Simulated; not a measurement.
# BH3Cl (doublet): B3LYP, wB97M-V, B2PLYP over a scan of the distance Cl1–H2 along a hydrogen transfer, cc-pVDZ

Aim: run BH3Cl (doublet) with these functionals over a scan of the distance Cl1–H2 along a hydrogen transfer, and hold them against the top wave-function level at the same points.

Method: cc-pVDZ, all electrons in the functionals, frozen cores in the correlation of double hybrids and RPA; program: unnamed code, Gaussian basis.

The runs, in order: B3LYP, wB97M-V, B2PLYP, at 1.189 Å; 1.279 Å; 1.324 Å; 1.369 Å; 1.413 Å; 1.458 Å; 1.503 Å; 1.548 Å; 1.593 Å.

15 further runs of the same task are left out: 9 for a known fault of the program, 4 that didn't finish, 2 set aside as unsound or not needed.

### Step 1. What is computed

The geometry derives from fragments relaxed apart (PBE0/def2-TZVP) and kept rigid, so it is no stationary point. A hydrogen atom is moved between rigid fragments.

5 atoms, charge 0, spin multiplicity 2.

Atoms are counted from 1 here; the program's logs count them from 0.

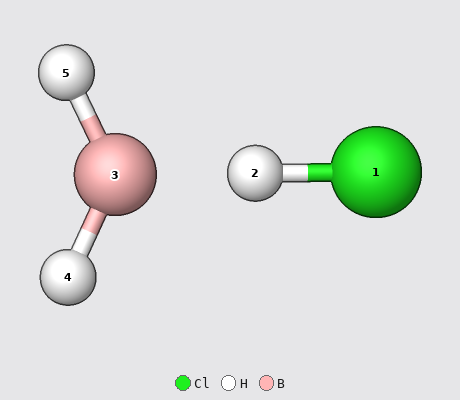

The structure; chlorine green, hydrogen white, boron pink; atoms are numbered from 1 in the order of the file.

Geometry (Å):

```
Cl   -0.7660    0.0000    0.0000
H     0.5128    0.0000    0.0000
B     1.9970    0.0000    0.0000
H     2.5060    0.0000    1.0770
H     2.5060    0.0000   -1.0770
```

No dispersion term is added; wB97M-V holds VV10 nonlocal correlation. B3LYP takes the VWN-RPA correlation.

The geometry shown and the zero of energy belong to the point 1.279 Å. The yardstick, UCCSDT(Q), and other wave-function levels (R restricted, U unrestricted, valence and pair active spaces) come from earlier runs.

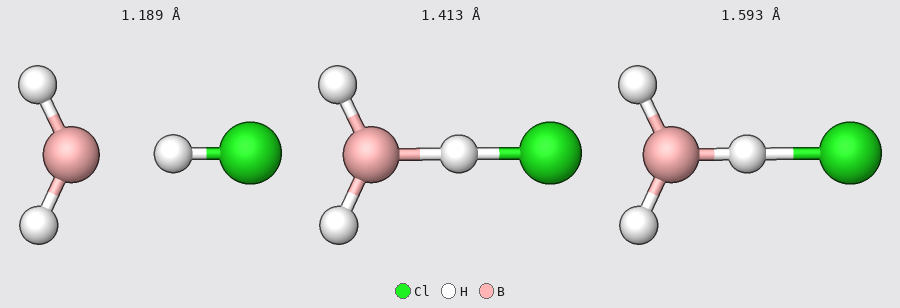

Three points of the scan; sticks are drawn by distance.

### Step 2. B3LYP, 1.189 Å

in.yaml reads:

```yaml
crystal:
  periodic: [false, false, false]
  atoms:
    - {symbol: Cl, position_ang: [-0.764192, 0.000000, 0.000000]}
    - {symbol: H, position_ang: [0.424808, 0.000000, 0.000000]}
    - {symbol: B, position_ang: [1.998808, 0.000000, 0.000000]}
    - {symbol: H, position_ang: [2.507882, 0.000000, 1.077008]}
    - {symbol: H, position_ang: [2.507882, 0.000000, -1.077008]}
basis:
  gaussian: {orbitals: cc-pVDZ}
magnetization: {spin_polarized: true, initial_magnetization: 1}
hamiltonian: {xc: {name: B3LYP}}
```

On the command line:

```bash
> dft run in.yaml --threads 1 --pin off --events-out ev --progress --plain --max-ram 2393MiB
```

Standard output (excerpt; [...] marks lines left out):

```text
Functional definition: B3LYP
  name "B3LYP"
  cite "Stephens, Devlin, Chabalowski & Frisch, J. Phys. Chem. 98, 11623 (1994) doi:10.1021/j100096a001"
  cite "Becke, Phys. Rev. A 38, 3098 (1988) doi:10.1103/PhysRevA.38.3098"
  cite "Lee, Yang & Parr, Phys. Rev. B 37, 785 (1988) doi:10.1103/PhysRevB.37.785"
  cite "Vosko, Wilk & Nusair, Can. J. Phys. 58, 1200 (1980) doi:10.1139/p80-159"
[...]
456 factors; integrals over basis functions are off by at most 1.2e-3 eV
[...]
mean field -13244.84056275 eV, -486.7389130055 hartree, gradient 4.3e-5 eV, S^2 0.752372; 1 other end points of the search recorded, 0 dependent functions left out
reference -13244.84076316 eV, -486.7389203705 hartree; 13, 12 occupied and 34, 35 virtual orbitals, 456 factors
Total energy: -13244.84076316 eV, -486.7389203705 hartree
```

Wall time 1.5 s (1 thread of Arm Neoverse V1, shared host).

From the report: ⟨S²⟩ of the determinant 0.752 (pure doublet: 0.75).

### Step 3. B3LYP, 1.279 Å

in.yaml reads:

```yaml
crystal:
  periodic: [false, false, false]
  atoms:
    - {symbol: Cl, position_ang: [-0.766028, 0.000000, 0.000000]}
    - {symbol: H, position_ang: [0.512772, 0.000000, 0.000000]}
    - {symbol: B, position_ang: [1.996972, 0.000000, 0.000000]}
    - {symbol: H, position_ang: [2.506045, 0.000000, 1.077008]}
    - {symbol: H, position_ang: [2.506045, 0.000000, -1.077008]}
basis:
  gaussian: {orbitals: cc-pVDZ}
magnetization: {spin_polarized: true, initial_magnetization: 1}
hamiltonian: {xc: {name: B3LYP}}
```

Launched as before.

Standard output (excerpt; [...] marks lines left out):

```text
Functional definition: B3LYP
  name "B3LYP"
  cite "Stephens, Devlin, Chabalowski & Frisch, J. Phys. Chem. 98, 11623 (1994) doi:10.1021/j100096a001"
  cite "Becke, Phys. Rev. A 38, 3098 (1988) doi:10.1103/PhysRevA.38.3098"
  cite "Lee, Yang & Parr, Phys. Rev. B 37, 785 (1988) doi:10.1103/PhysRevB.37.785"
  cite "Vosko, Wilk & Nusair, Can. J. Phys. 58, 1200 (1980) doi:10.1139/p80-159"
[...]
457 factors; integrals over basis functions are off by at most 9.8e-4 eV
[...]
mean field -13245.25654480 eV, -486.7542000639 hartree, gradient 5.3e-5 eV, S^2 0.752908; 1 other end points of the search recorded, 0 dependent functions left out
reference -13245.25674468 eV, -486.7542074093 hartree; 13, 12 occupied and 34, 35 virtual orbitals, 457 factors
Total energy: -13245.25674468 eV, -486.7542074093 hartree
```

Run time: 1.5 s. Hardware: 1 thread of Arm Neoverse V1, shared host.

From the report: ⟨S²⟩ of the determinant 0.753 (pure doublet: 0.75).

### Step 4. B3LYP, 1.324 Å

in.yaml reads:

```yaml
crystal:
  periodic: [false, false, false]
  atoms:
    - {symbol: Cl, position_ang: [-0.766952, 0.000000, 0.000000]}
    - {symbol: H, position_ang: [0.557048, 0.000000, 0.000000]}
    - {symbol: B, position_ang: [1.996048, 0.000000, 0.000000]}
    - {symbol: H, position_ang: [2.505121, 0.000000, 1.077008]}
    - {symbol: H, position_ang: [2.505121, 0.000000, -1.077008]}
basis:
  gaussian: {orbitals: cc-pVDZ}
magnetization: {spin_polarized: true, initial_magnetization: 1}
hamiltonian: {xc: {name: B3LYP}}
```

Launched as before.

Standard output (excerpt; [...] marks lines left out):

```text
Functional definition: B3LYP
  name "B3LYP"
  cite "Stephens, Devlin, Chabalowski & Frisch, J. Phys. Chem. 98, 11623 (1994) doi:10.1021/j100096a001"
  cite "Becke, Phys. Rev. A 38, 3098 (1988) doi:10.1103/PhysRevA.38.3098"
  cite "Lee, Yang & Parr, Phys. Rev. B 37, 785 (1988) doi:10.1103/PhysRevB.37.785"
  cite "Vosko, Wilk & Nusair, Can. J. Phys. 58, 1200 (1980) doi:10.1139/p80-159"
[...]
457 factors; integrals over basis functions are off by at most 9.7e-4 eV
[...]
mean field -13245.38647820 eV, -486.7589750284 hartree, gradient 5.9e-5 eV, S^2 0.753160; 1 other end points of the search recorded, 0 dependent functions left out
reference -13245.38667783 eV, -486.7589823647 hartree; 13, 12 occupied and 34, 35 virtual orbitals, 457 factors
Total energy: -13245.38667783 eV, -486.7589823647 hartree
```

It took 1.5 s on 1 thread of Arm Neoverse V1, shared host.

From the report: ⟨S²⟩ of the determinant 0.753 (pure doublet: 0.75).

From 1.279 Å: -3.0 kcal/mol.

### Step 5. B3LYP, 1.369 Å

in.yaml reads:

```yaml
crystal:
  periodic: [false, false, false]
  atoms:
    - {symbol: Cl, position_ang: [-0.767873, 0.000000, 0.000000]}
    - {symbol: H, position_ang: [0.601127, 0.000000, 0.000000]}
    - {symbol: B, position_ang: [1.995127, 0.000000, 0.000000]}
    - {symbol: H, position_ang: [2.504200, 0.000000, 1.077008]}
    - {symbol: H, position_ang: [2.504201, 0.000000, -1.077008]}
basis:
  gaussian: {orbitals: cc-pVDZ}
magnetization: {spin_polarized: true, initial_magnetization: 1}
hamiltonian: {xc: {name: B3LYP}}
```

Same command.

Standard output (excerpt; [...] marks lines left out):

```text
Functional definition: B3LYP
  name "B3LYP"
  cite "Stephens, Devlin, Chabalowski & Frisch, J. Phys. Chem. 98, 11623 (1994) doi:10.1021/j100096a001"
  cite "Becke, Phys. Rev. A 38, 3098 (1988) doi:10.1103/PhysRevA.38.3098"
  cite "Lee, Yang & Parr, Phys. Rev. B 37, 785 (1988) doi:10.1103/PhysRevB.37.785"
  cite "Vosko, Wilk & Nusair, Can. J. Phys. 58, 1200 (1980) doi:10.1139/p80-159"
[...]
455 factors; integrals over basis functions are off by at most 1.3e-3 eV
[...]
mean field -13245.48223810 eV, -486.7624941398 hartree, gradient 6.4e-5 eV, S^2 0.753344; 1 other end points of the search recorded, 0 dependent functions left out
reference -13245.48243749 eV, -486.7625014675 hartree; 13, 12 occupied and 34, 35 virtual orbitals, 455 factors
Total energy: -13245.48243749 eV, -486.7625014675 hartree
```

It took 1.5 s on 1 thread of Arm Neoverse V1, shared host.

From the report: ⟨S²⟩ of the determinant 0.753 (pure doublet: 0.75).

From 1.279 Å: -5.2 kcal/mol.

### Step 6. B3LYP, 1.413 Å

in.yaml reads:

```yaml
crystal:
  periodic: [false, false, false]
  atoms:
    - {symbol: Cl, position_ang: [-0.768772, 0.000000, 0.000000]}
    - {symbol: H, position_ang: [0.644228, 0.000000, 0.000000]}
    - {symbol: B, position_ang: [1.994228, 0.000000, 0.000000]}
    - {symbol: H, position_ang: [2.503301, 0.000000, 1.077008]}
    - {symbol: H, position_ang: [2.503301, 0.000000, -1.077008]}
basis:
  gaussian: {orbitals: cc-pVDZ}
magnetization: {spin_polarized: true, initial_magnetization: 1}
hamiltonian: {xc: {name: B3LYP}}
```

Launched as before.

Standard output (excerpt; [...] marks lines left out):

```text
Functional definition: B3LYP
  name "B3LYP"
  cite "Stephens, Devlin, Chabalowski & Frisch, J. Phys. Chem. 98, 11623 (1994) doi:10.1021/j100096a001"
  cite "Becke, Phys. Rev. A 38, 3098 (1988) doi:10.1103/PhysRevA.38.3098"
  cite "Lee, Yang & Parr, Phys. Rev. B 37, 785 (1988) doi:10.1103/PhysRevB.37.785"
  cite "Vosko, Wilk & Nusair, Can. J. Phys. 58, 1200 (1980) doi:10.1139/p80-159"
[...]
455 factors; integrals over basis functions are off by at most 1.2e-3 eV
[...]
mean field -13245.55083301 eV, -486.7650149561 hartree, gradient 6.6e-5 eV, S^2 0.753431; 0 other end points of the search recorded, 0 dependent functions left out
reference -13245.55103218 eV, -486.7650222758 hartree; 13, 12 occupied and 34, 35 virtual orbitals, 455 factors
Total energy: -13245.55103218 eV, -486.7650222758 hartree
```

Wall time 1.4 s (1 thread of Arm Neoverse V1, shared host).

From the report: ⟨S²⟩ of the determinant 0.753 (pure doublet: 0.75).

From 1.279 Å: -6.8 kcal/mol.

### Step 7. B3LYP, 1.458 Å

in.yaml reads:

```yaml
crystal:
  periodic: [false, false, false]
  atoms:
    - {symbol: Cl, position_ang: [-0.769693, 0.000000, 0.000000]}
    - {symbol: H, position_ang: [0.688307, 0.000000, 0.000000]}
    - {symbol: B, position_ang: [1.993307, 0.000000, 0.000000]}
    - {symbol: H, position_ang: [2.502380, 0.000000, 1.077008]}
    - {symbol: H, position_ang: [2.502380, 0.000000, -1.077008]}
basis:
  gaussian: {orbitals: cc-pVDZ}
magnetization: {spin_polarized: true, initial_magnetization: 1}
hamiltonian: {xc: {name: B3LYP}}
```

The command is unchanged.

Standard output (excerpt; [...] marks lines left out):

```text
Functional definition: B3LYP
  name "B3LYP"
  cite "Stephens, Devlin, Chabalowski & Frisch, J. Phys. Chem. 98, 11623 (1994) doi:10.1021/j100096a001"
  cite "Becke, Phys. Rev. A 38, 3098 (1988) doi:10.1103/PhysRevA.38.3098"
  cite "Lee, Yang & Parr, Phys. Rev. B 37, 785 (1988) doi:10.1103/PhysRevB.37.785"
  cite "Vosko, Wilk & Nusair, Can. J. Phys. 58, 1200 (1980) doi:10.1139/p80-159"
[...]
455 factors; integrals over basis functions are off by at most 1.2e-3 eV
[...]
mean field -13245.59812939 eV, -486.7667530663 hartree, gradient 7.6e-5 eV, S^2 0.753417; 0 other end points of the search recorded, 0 dependent functions left out
reference -13245.59832836 eV, -486.7667603782 hartree; 13, 12 occupied and 34, 35 virtual orbitals, 455 factors
Total energy: -13245.59832836 eV, -486.7667603782 hartree
```

Wall time 1.5 s (1 thread of Arm Neoverse V1, shared host).

From the report: ⟨S²⟩ of the determinant 0.753 (pure doublet: 0.75).

From 1.279 Å: -7.9 kcal/mol.

### Step 8. B3LYP, 1.503 Å

in.yaml reads:

```yaml
crystal:
  periodic: [false, false, false]
  atoms:
    - {symbol: Cl, position_ang: [-0.770613, 0.000000, 0.000000]}
    - {symbol: H, position_ang: [0.732387, 0.000000, 0.000000]}
    - {symbol: B, position_ang: [1.992387, 0.000000, 0.000000]}
    - {symbol: H, position_ang: [2.501460, 0.000000, 1.077008]}
    - {symbol: H, position_ang: [2.501460, 0.000000, -1.077008]}
basis:
  gaussian: {orbitals: cc-pVDZ}
magnetization: {spin_polarized: true, initial_magnetization: 1}
hamiltonian: {xc: {name: B3LYP}}
```

The command is unchanged.

Standard output (excerpt; [...] marks lines left out):

```text
Functional definition: B3LYP
  name "B3LYP"
  cite "Stephens, Devlin, Chabalowski & Frisch, J. Phys. Chem. 98, 11623 (1994) doi:10.1021/j100096a001"
  cite "Becke, Phys. Rev. A 38, 3098 (1988) doi:10.1103/PhysRevA.38.3098"
  cite "Lee, Yang & Parr, Phys. Rev. B 37, 785 (1988) doi:10.1103/PhysRevB.37.785"
  cite "Vosko, Wilk & Nusair, Can. J. Phys. 58, 1200 (1980) doi:10.1139/p80-159"
[...]
455 factors; integrals over basis functions are off by at most 1.3e-3 eV
[...]
mean field -13245.62077214 eV, -486.7675851718 hartree, gradient 7.1e-5 eV, S^2 0.753316; 0 other end points of the search recorded, 0 dependent functions left out
reference -13245.62097091 eV, -486.7675924767 hartree; 13, 12 occupied and 34, 35 virtual orbitals, 455 factors
Total energy: -13245.62097091 eV, -486.7675924767 hartree
```

It took 1.4 s on 1 thread of Arm Neoverse V1, shared host.

From the report: ⟨S²⟩ of the determinant 0.753 (pure doublet: 0.75).

From 1.279 Å: -8.4 kcal/mol.

### Step 9. B3LYP, 1.548 Å

in.yaml reads:

```yaml
crystal:
  periodic: [false, false, false]
  atoms:
    - {symbol: Cl, position_ang: [-0.771533, 0.000000, 0.000000]}
    - {symbol: H, position_ang: [0.776467, 0.000000, 0.000000]}
    - {symbol: B, position_ang: [1.991467, 0.000000, 0.000000]}
    - {symbol: H, position_ang: [2.500540, 0.000000, 1.077008]}
    - {symbol: H, position_ang: [2.500540, 0.000000, -1.077008]}
basis:
  gaussian: {orbitals: cc-pVDZ}
magnetization: {spin_polarized: true, initial_magnetization: 1}
hamiltonian: {xc: {name: B3LYP}}
```

Launched as before.

Standard output (excerpt; [...] marks lines left out):

```text
Functional definition: B3LYP
  name "B3LYP"
  cite "Stephens, Devlin, Chabalowski & Frisch, J. Phys. Chem. 98, 11623 (1994) doi:10.1021/j100096a001"
  cite "Becke, Phys. Rev. A 38, 3098 (1988) doi:10.1103/PhysRevA.38.3098"
  cite "Lee, Yang & Parr, Phys. Rev. B 37, 785 (1988) doi:10.1103/PhysRevB.37.785"
  cite "Vosko, Wilk & Nusair, Can. J. Phys. 58, 1200 (1980) doi:10.1139/p80-159"
[...]
455 factors; integrals over basis functions are off by at most 1.5e-3 eV
[...]
mean field -13245.61342937 eV, -486.7673153302 hartree, gradient 1.4e-5 eV, S^2 0.753159; 0 other end points of the search recorded, 0 dependent functions left out
reference -13245.61362800 eV, -486.7673226297 hartree; 13, 12 occupied and 34, 35 virtual orbitals, 455 factors
Total energy: -13245.61362800 eV, -486.7673226297 hartree
```

Wall time 2.6 s (1 thread of Arm Neoverse V1, shared host).

From the report: ⟨S²⟩ of the determinant 0.753 (pure doublet: 0.75).

From 1.279 Å: -8.2 kcal/mol.

### Step 10. B3LYP, 1.593 Å

in.yaml reads:

```yaml
crystal:
  periodic: [false, false, false]
  atoms:
    - {symbol: Cl, position_ang: [-0.772453, 0.000000, 0.000000]}
    - {symbol: H, position_ang: [0.820547, 0.000000, 0.000000]}
    - {symbol: B, position_ang: [1.990547, 0.000000, 0.000000]}
    - {symbol: H, position_ang: [2.499620, 0.000000, 1.077008]}
    - {symbol: H, position_ang: [2.499620, 0.000000, -1.077008]}
basis:
  gaussian: {orbitals: cc-pVDZ}
magnetization: {spin_polarized: true, initial_magnetization: 1}
hamiltonian: {xc: {name: B3LYP}}
```

Same command.

Standard output (excerpt; [...] marks lines left out):

```text
Functional definition: B3LYP
  name "B3LYP"
  cite "Stephens, Devlin, Chabalowski & Frisch, J. Phys. Chem. 98, 11623 (1994) doi:10.1021/j100096a001"
  cite "Becke, Phys. Rev. A 38, 3098 (1988) doi:10.1103/PhysRevA.38.3098"
  cite "Lee, Yang & Parr, Phys. Rev. B 37, 785 (1988) doi:10.1103/PhysRevB.37.785"
  cite "Vosko, Wilk & Nusair, Can. J. Phys. 58, 1200 (1980) doi:10.1139/p80-159"
[...]
455 factors; integrals over basis functions are off by at most 1.6e-3 eV
[...]
mean field -13245.56746178 eV, -486.7656260525 hartree, gradient 8.6e-5 eV, S^2 0.752979; 0 other end points of the search recorded, 0 dependent functions left out
reference -13245.56766033 eV, -486.7656333487 hartree; 13, 12 occupied and 34, 35 virtual orbitals, 455 factors
Total energy: -13245.56766033 eV, -486.7656333487 hartree
```

Wall time 1.4 s (1 thread of Arm Neoverse V1, shared host).

From the report: ⟨S²⟩ of the determinant 0.753 (pure doublet: 0.75).

From 1.279 Å: -7.2 kcal/mol.

### Step 11. wB97M-V, 1.189 Å

in.yaml reads:

```yaml
crystal:
  periodic: [false, false, false]
  atoms:
    - {symbol: Cl, position_ang: [-0.764192, 0.000000, 0.000000]}
    - {symbol: H, position_ang: [0.424808, 0.000000, 0.000000]}
    - {symbol: B, position_ang: [1.998808, 0.000000, 0.000000]}
    - {symbol: H, position_ang: [2.507882, 0.000000, 1.077008]}
    - {symbol: H, position_ang: [2.507882, 0.000000, -1.077008]}
basis:
  gaussian: {orbitals: cc-pVDZ}
magnetization: {spin_polarized: true, initial_magnetization: 1}
hamiltonian: {xc: {name: wB97M-V}}
output: {orbitals: {seedname: orbitals}}
```

The command is unchanged.

Standard output (excerpt; [...] marks lines left out):

```text
Functional definition: wB97M-V
  name "wB97M-V"
  cite "Mardirossian & Head-Gordon, J. Chem. Phys. 144, 214110 (2016) doi:10.1063/1.4952647"
  cite "Becke, J. Chem. Phys. 107, 8554 (1997) doi:10.1063/1.475007"
  cite "Vydrov & Van Voorhis, J. Chem. Phys. 133, 244103 (2010) doi:10.1063/1.3521275"
  # Of w^i u^j: cxij and so on, Table III.
[...]
  gx(w, u) = 1 - cx + cx01*u + cx10*w
[...]
456 factors; integrals over basis functions are off by at most 1.2e-3 eV
146 factors; integrals over basis functions are off by at most 1.5e-5 eV
[...]
mean field -13242.60973038 eV, -486.6569314282 hartree, gradient 5.0e-5 eV, S^2 0.751569; 1 other end points of the search recorded, 0 dependent functions left out
reference -13242.60976177 eV, -486.6569325818 hartree; 13, 12 occupied and 34, 35 virtual orbitals, 456 factors
Total energy: -13242.60976177 eV, -486.6569325818 hartree
```

Wall time 6 s (1 thread of Arm Neoverse V1, shared host).

From the report: ⟨S²⟩ of the determinant 0.752 (pure doublet: 0.75).

### Step 12. wB97M-V, 1.279 Å

in.yaml reads:

```yaml
crystal:
  periodic: [false, false, false]
  atoms:
    - {symbol: Cl, position_ang: [-0.766028, 0.000000, 0.000000]}
    - {symbol: H, position_ang: [0.512772, 0.000000, 0.000000]}
    - {symbol: B, position_ang: [1.996972, 0.000000, 0.000000]}
    - {symbol: H, position_ang: [2.506045, 0.000000, 1.077008]}
    - {symbol: H, position_ang: [2.506045, 0.000000, -1.077008]}
basis:
  gaussian: {orbitals: cc-pVDZ}
magnetization: {spin_polarized: true, initial_magnetization: 1}
hamiltonian: {xc: {name: wB97M-V}}
output: {orbitals: {seedname: orbitals}}
```

Same command.

Standard output (excerpt; [...] marks lines left out):

```text
Functional definition: wB97M-V
  name "wB97M-V"
  cite "Mardirossian & Head-Gordon, J. Chem. Phys. 144, 214110 (2016) doi:10.1063/1.4952647"
  cite "Becke, J. Chem. Phys. 107, 8554 (1997) doi:10.1063/1.475007"
  cite "Vydrov & Van Voorhis, J. Chem. Phys. 133, 244103 (2010) doi:10.1063/1.3521275"
  # Of w^i u^j: cxij and so on, Table III.
[...]
  gx(w, u) = 1 - cx + cx01*u + cx10*w
[...]
457 factors; integrals over basis functions are off by at most 9.8e-4 eV
146 factors; integrals over basis functions are off by at most 1.7e-5 eV
[...]
mean field -13242.99999963 eV, -486.6712735585 hartree, gradient 4.6e-5 eV, S^2 0.752165; 1 other end points of the search recorded, 0 dependent functions left out
reference -13243.00003105 eV, -486.6712747131 hartree; 13, 12 occupied and 34, 35 virtual orbitals, 457 factors
Total energy: -13243.00003105 eV, -486.6712747131 hartree
```

Wall time 6 s (1 thread of Arm Neoverse V1, shared host).

From the report: ⟨S²⟩ of the determinant 0.752 (pure doublet: 0.75).

(Part 1 of 3 ends here.)
